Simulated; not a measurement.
# The vacancy V_C in MgB2C2 (Pnnm) at charge +3, part 2 of 3

One charge state (+3) of a vacancy in MgB2C2 (Pnnm), run in a cell of 80 host atoms with 1 C taken out.

Plane-wave PAW DFT, PBEsol; relaxation and single points of a defect supercell at fixed charge in a uniform background.

So far: The structure; Relaxing the atoms, PBEsol.

## Step 2: Relaxing the atoms, PBEsol (continued)

Level of this step: plane-wave PAW DFT, PBEsol; relaxation of all atoms of a defect supercell at fixed charge in a uniform background.

Step by step:

```csv
step,energy less that of the first step (eV),largest force component (eV/Å)
1,0.0000,2.3679
2,-2.2547,1.4312
3,-2.9733,0.3481
4,-2.9585,0.4455
5,-3.0505,0.1467
6,-3.0552,0.1173
7,-3.0600,0.0313
8,-3.0605,0.0179
```

Relaxation step 4 was tried and not accepted.

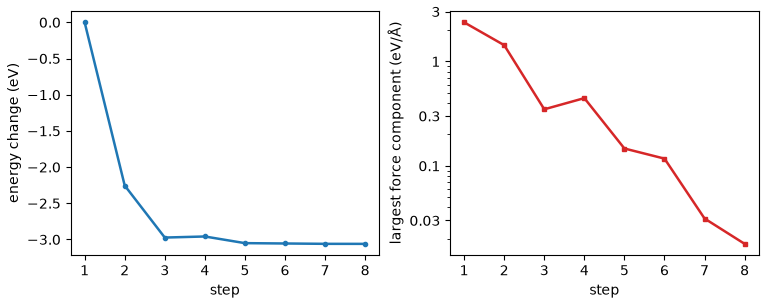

Energy and largest force along the relaxation.

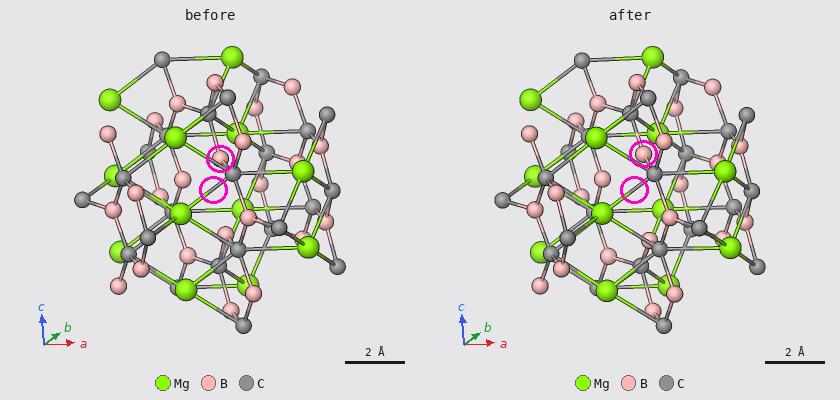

Before and after: the atoms that start within 5 Å of the centre. B71, which moves most, is ringed if it is among them. A ring with no atom in it marks the empty centre.

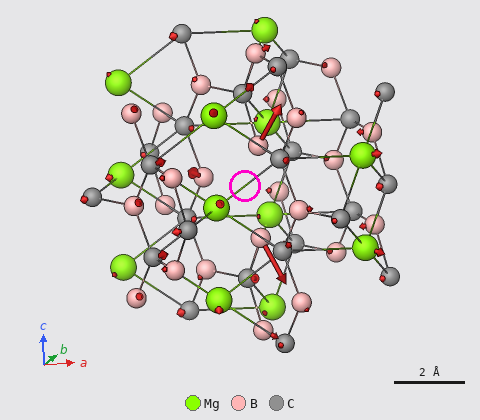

Displacements in the relaxation from the typed sites near the centre, exaggerated, the mean shift taken out; the longest in the cell stands for 0.22 Å. A ring marks the centre wherever it is empty.

The atoms that moved most (Å, from the sites as typed, ahead of the random displacement, the mean shift of all atoms taken out):

```csv
atom,dx,dy,dz,length
B71,0.095,0.053,0.188,0.218
B52,0.095,0.053,-0.188,0.217
B45,-0.103,0.008,0.000,0.103
C74,-0.016,0.054,0.016,0.058
C58,-0.002,0.058,-0.001,0.058
C78,-0.002,0.058,0.001,0.058
C35,-0.015,0.053,-0.016,0.058
Mg62,0.049,0.025,0.012,0.056
```

The largest force component ends at 0.0179 eV/Å, within the tolerance of 0.02 eV/Å. The energy fell by 3.06 eV, counted from the randomly displaced start.

Neighbours of the ideal centre at the end:

```csv
atom,distance (Å)
B45,1.674
B71,1.794
B52,1.798
Mg63,2.325
Mg44,2.328
Mg42,2.349
C76,2.699
C56,2.702
C77,2.703
C57,2.706
```

## Step 3: Single point on the relaxed structure

Defect states can disperse in a cell of this size, so the energy is taken again at a 2×2×2 shifted mesh, on the relaxed structure. This run also reports how far each state near the gap is spread, and the spin density at the nuclei.

The sampling is now a 2×2×2 shifted mesh.

File qp3_M1.point/input.yaml:

```yaml
crystal:
  checkpoint: "../qp3_M1.relax.run"
  host: checkpoint
total_charge: 3
basis:
  ecutwfc: 420
  xc_grid: 2
hamiltonian:
  xc: pbesol
kpoints:
  mp_grid: { grid: [2, 2, 2], shift: [0.5, 0.5, 0.5] }
magnetization:
  spin_polarized: true
  initial_magnetization: 1
  spin_locking: { lock_magnetization: hard }
scf:
  occupations: { method: fermi_dirac, width: 0.01 }
  max_iter: 60
output:
  forces: true
  eigenvalues: true
  charged_corrections:
    epsilon: [10.49, 6.47, 9.37]
    static_epsilon: [15.98, 10.31, 13.23]
    defect_position: [0.497092, 0.282568, 0.625]
  eigenstates: { localisation: true }
  populations: true
  efg: {}
  band_densities: [{ bands: [v1, v1] }, { bands: [c1, c1] }]
  write_density: true
  write_potential: true
  volumetric_format: npy
checkpoint:
  read: "../qp3_M1.relax.run"
  write: "../qp3_M1.point.run"
  compress: false
  write_wavefunctions: false
  write_every: 100000
```

Run with:

```sh
dft run input.yaml --threads 4 --pin off --max-ram 6594MiB --backend cpu --events-out ev --progress --plain --runs-dir out
```

Numbers of over 12 decimals in the logs are rounded to 6 here.

The log of the run:

```text
[...]
crystal.checkpoint: the structure is that of <dir>, a `relax` run, at its step 8: its result, under pbesol at a charge of 3 e; 79 atoms read, 0 with a starting moment; crystal.structure_sha256 for this input is
[...]
Crystal: 79 atoms, lattice volume = 732.606 Å³
Basis set: ecut = 420 eV, 14317 PW (Γ), exchange–correlation on 120×120×150 points (8 copies of the dense FFT grid, shifted against one another)
Bands: 268, of which v1, the nominal top of the filled ones, is band 189 counted from 1 (188 counted from 0)
Symmetry: 1 space group operations
[...]
k-points: 4 of 8 (time reversal used)
[...]
Stability of the state it starts from, as read at its close in the collinear treatment: not read negative (Ritz values of 1 − χ₀K, real part plus size of imaginary part, from 1.1 to 1.6, by its mixing steps under no symmetry); [...]
Starting moments: Σ|m| = 1 μB on 79 of 79 sites; this step starts from the density that it was given
[...]
iter 1 solved again at ethr=1.38e-4 eV; its pass at ethr=3.10e-3 eV (dr2=5.21e-1 eV) is discarded
[...]
SCF iter  10: F=-43157.637100 eV  HF=-43157.637100 eV  |F-HF|=9.60e-10  |Δ(HF+E_count)|=   4.07e-9  Δρ=2.45e-7 (↑2.44e-7 ↓2.45e-7)  dr2=2.75e-9  dr2_m=3.15e-11  M=1.000 μB ∫|m|=1.044 μB  ethr=8.03e-12  ⟨swp⟩=7.0  Hψ=9282  notcnv=0
SCF 1 converged in 10 iterations: F = -43157.637100 eV  dr2 = 2.75e-9
[...]
SCF converged after 10 iterations
[...]
Magnetization: 1.0000 μB (189.0000 up, 188.0000 down)
Absolute magnetization: 1.0458 μB (∫|ρ↑−ρ↓|, with the PAW one-centre terms)
[...]
Per-site moments (μB) at R_I (Å): [(0.000572391, 0.948759), (0.000648211, 0.952013), (0.000567554, 0.947608), [... 76 left out ...]
Free energy (F): -43157.637100 eV
[...]
Internal energy: -43157.634576 eV  (E = F + TS)
E sigma→0 (E₀):  -43157.635838 eV
Entropy (-TS):   -0.002524 eV (-0.032 meV/atom)
Fermi energy:    7.580275 (↑ 8.243762, ↓ 7.541634) eV
[...]
--- Forces (eV/Å), atoms counted from 1 ---
  atom   1  Mg    -0.01290476    -0.10650068     0.00189186
  atom   2  Mg    -0.03548765    -0.12015798     0.00216442
  [... 39 atoms left out ...]
  atom  42  Mg    -0.00152671    -0.17133786     0.00147259
  [... 1 atom left out ...]
  atom  44  Mg    -0.03669770     0.17109778    -0.01541937
  atom  45  B     -0.00210280    -0.02628873    -0.00185861
  [... 6 atoms left out ...]
  atom  52  B      0.01918862     0.05032184    -0.20300989
  [... 3 atoms left out ...]
  atom  56  C      0.11894757     0.03457296     0.00356055
  atom  57  C      0.05723120    -0.00888515     0.17860858
  [... 5 atoms left out ...]
  atom  63  Mg    -0.03631943     0.17268752     0.01583943
  [... 7 atoms left out ...]
  atom  71  B      0.02063865     0.04488471     0.20058529
  [... 4 atoms left out ...]
  atom  76  C      0.12494377     0.03578263     0.00279278
  atom  77  C      0.05956195    -0.00851040    -0.16849603
  [... 2 atoms left out ...]
  max |Σ_I F_I| component: 2.29e-5 eV/Å
--- PAW observables at the nuclei: V_zz in 10²¹ V/m², potentials from the cell's mean, atoms counted from 1 ---
  [... 82 lines on atoms farther from the defect left out ...]
  atom  42  Mg V_zz =    +1.915440   η = 0.2316   by run symmetry: allowed
            electrostatic potential = -1101.531138 V   contact ρ = 7762.580433 e/Å³   contact ρ_s (e/Å³): all electrons -0.004962, valence -0.004622
  [... 2 lines on atoms farther from the defect left out ...]
  atom  44  Mg V_zz =    +1.026407   η = 0.7228   by run symmetry: allowed
[...]
atom  45  B  V_zz =    -3.115048   η = 0.6738   by run symmetry: allowed
[...]
atom  52  B  V_zz =    -3.489539   η = 0.2032   by run symmetry: allowed
[...]
atom  56  C  V_zz =    +2.392206   η = 0.3272   by run symmetry: allowed
[...]
atom  57  C  V_zz =    +2.103137   η = 0.5758   by run symmetry: allowed
[...]
atom  63  Mg V_zz =    +1.028313   η = 0.7208   by run symmetry: allowed
[...]
atom  71  B  V_zz =    -3.490306   η = 0.2031   by run symmetry: allowed
[...]
atom  76  C  V_zz =    +2.390811   η = 0.3263   by run symmetry: allowed
[...]
atom  77  C  V_zz =    +2.101712   η = 0.5776   by run symmetry: allowed
[...]
F Makov-Payne    = n/a  (the rows are of the electrons' constant alone; dft place-levels tells what screens the charge)
[...]
--- Band table (eV; the first three rows and the last of 8) ---
[...]
[... further k-points left out ...]
--- Löwdin populations: 79 sites ---
  site symbol       q [e]    m [muB]
     0     Mg      8.2984    -0.0002
     1     Mg      8.2989    -0.0001
  [... 39 atoms left out ...]
    41     Mg      8.3381    -0.0003
  [... 1 atom left out ...]
    43     Mg      8.3346     0.0002
    44      B      3.2472     0.0006
  [... 6 atoms left out ...]
    51      B      3.1258     0.0142
  [... 3 atoms left out ...]
    55      C      4.5773     0.0047
    56      C      4.5926     0.0011
  [... 5 atoms left out ...]
    62     Mg      8.3346     0.0002
  [... 7 atoms left out ...]
    70      B      3.1256     0.0142
  [... 4 atoms left out ...]
    75      C      4.5775     0.0047
    76      C      4.5927     0.0011
  [... 2 atoms left out ...]
  spilling = 0.004993 (of n_electrons = 377.000000)
--- Band densities, each state counted as filled ---
  window                                       electrons  max residual (eV)  cut levels
  bands: [v1, v1]                    1.000000 + 1.000000             2.1e-4           0
  bands: [c1, c1]                    1.000000 + 1.000000             1.4e-4           0
```

It took 2.3 min on 4 threads of Arm Neoverse V2, shared host; peak memory 4 GiB; 9 min of CPU time.

Under PBEsol at a 2×2×2 shifted mesh the largest force component on this structure is 0.38 eV/Å, so it isn't at rest in these settings.

States next to the filling edge at the first k-point, on the run's own zero (eigenstates.tsv). The participation number counts the atoms that a state is spread over, of 79; bands count from 0.

```csv
spin,band,energy (eV),occupation,participation,largest share on,share
down,181,6.875,1.00,37.6,C75,0.07
down,182,7.032,1.00,49.4,C13,0.05
down,183,7.053,1.00,51.3,C15,0.04
down,184,7.103,1.00,32.7,C33,0.08
down,185,7.150,1.00,37.8,C16,0.06
down,186,7.313,1.00,31.7,B45,0.10
down,187,7.567,0.07,50.2,C14,0.04
down,188,7.701,0.00,31.1,C13,0.04
down,189,9.049,0.00,27.3,B45,0.11
down,190,9.291,0.00,30.9,B45,0.09
down,191,9.379,0.00,45.5,B25,0.05
up,183,7.025,1.00,49.4,C15,0.05
up,184,7.072,1.00,34.8,C33,0.07
up,185,7.126,1.00,38.4,C16,0.06
up,186,7.296,1.00,31.2,B45,0.10
up,187,7.515,1.00,51.6,C14,0.04
up,188,7.619,1.00,31.2,C13,0.04
up,189,9.040,0.00,27.2,B45,0.11
up,190,9.279,0.00,30.5,B45,0.09
up,191,9.370,0.00,45.3,B25,0.05
up,192,9.618,0.00,46.0,B5,0.05
up,193,9.771,0.00,46.1,B6,0.05
```

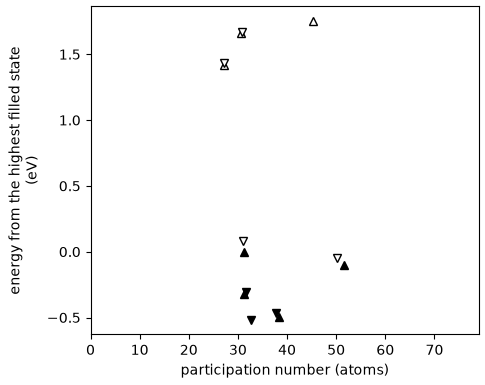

States next to the filling edge at the first k-point: energy against spread. Filled marks are occupied, open marks empty; triangles up and down are the spins.

Valence electrons by atom (Löwdin), nearest atoms first, with the excess over far atoms of the same element, which can also hold differences between inequivalent host sites (the log counts sites from 0):

```csv
atom,distance from the centre (Å),electrons,excess
B45,1.67,3.247,0.143
B71,1.79,3.126,0.022
B52,1.80,3.126,0.022
Mg63,2.32,8.335,0.036
Mg44,2.33,8.335,0.036
Mg42,2.35,8.338,0.040
C76,2.70,4.577,-0.031
C56,2.70,4.577,-0.031
```

The atoms' spheres hold 0.54 of the 1 μB, none over 0.03 μB.

Contact couplings A = (2/3) μ0 ge μB gN μN ρs / (2S h), for each element's most abundant magnetic isotope:

```csv
atom,isotope,distance from the centre (Å),contact spin density (e/Å³),A (MHz)
C13,13C,6.88,0.0173,2.9
C14,13C,6.66,0.0165,2.7
C20,13C,5.50,0.0160,2.7
C40,13C,5.50,0.0160,2.7
C19,13C,5.47,0.0156,2.6
C39,13C,5.47,0.0156,2.6
B7,11B,6.63,-0.0114,-2.4
C72,13C,4.93,0.0138,2.3
C33,13C,4.94,0.0138,2.3
C73,13C,4.62,0.0136,2.3
```

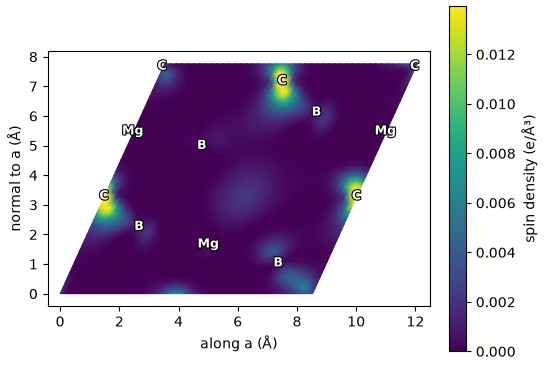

Spin density in the ab plane at fractional z = 0.625, through the centre, with atoms of Mg and B and C within 0.45 Å of it.

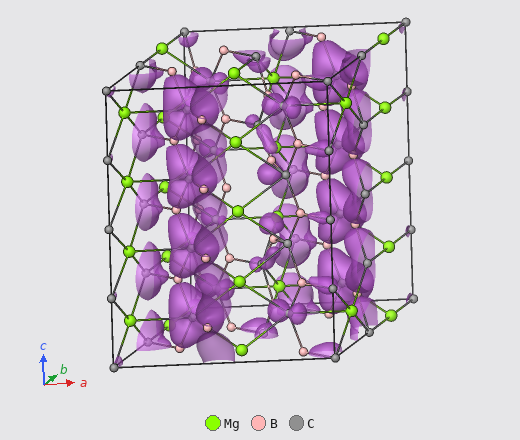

Surface of spin density = 0.0038 e/Å³, which holds about 70 % of the integral of its size.

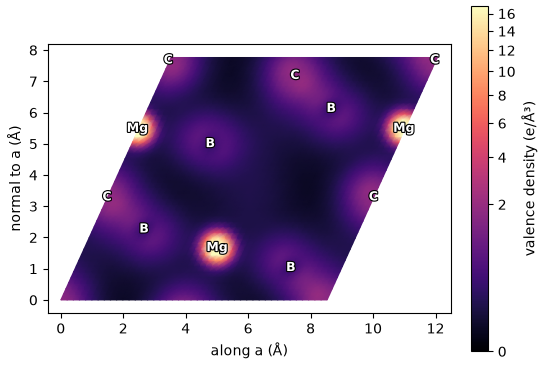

Valence density in the ab plane at fractional z = 0.625, through the centre, with atoms of Mg and B and C within 0.45 Å of it. It is the smooth field of the valence electrons, not physical close to the nuclei. The colour scale is stretched toward low values.

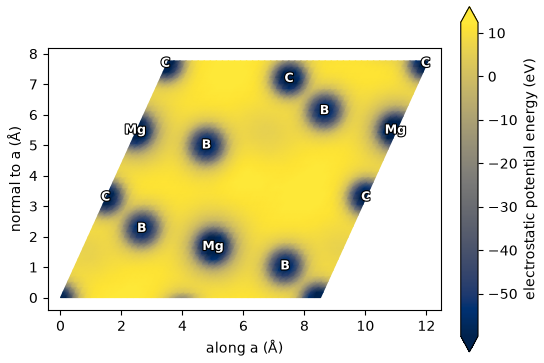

Electrostatic potential energy in the ab plane at fractional z = 0.625, through the centre, with atoms of Mg and B and C within 0.45 Å of it. With pseudopotentials it is smooth inside the atoms' cores, unlike the true potential.

(Continued in part 3 of 3.)

[Logs are printed without paths, hosts, clocks, repeated set-up lines and the standing remarks that a program may print on its own settings, such as how far it seeks lower states.]

[Hosts, paths, dates, database ids (printed as entryN), source tags and the programs' standing remarks are cut or masked in the printed files.]

[A defect's name tells the site on which it was built; relaxed atoms can leave that site.]

[For some hosts the program warned that the k-mesh of the response run may be too coarse for force constants and the static dielectric constant; such warnings are not shown here.]
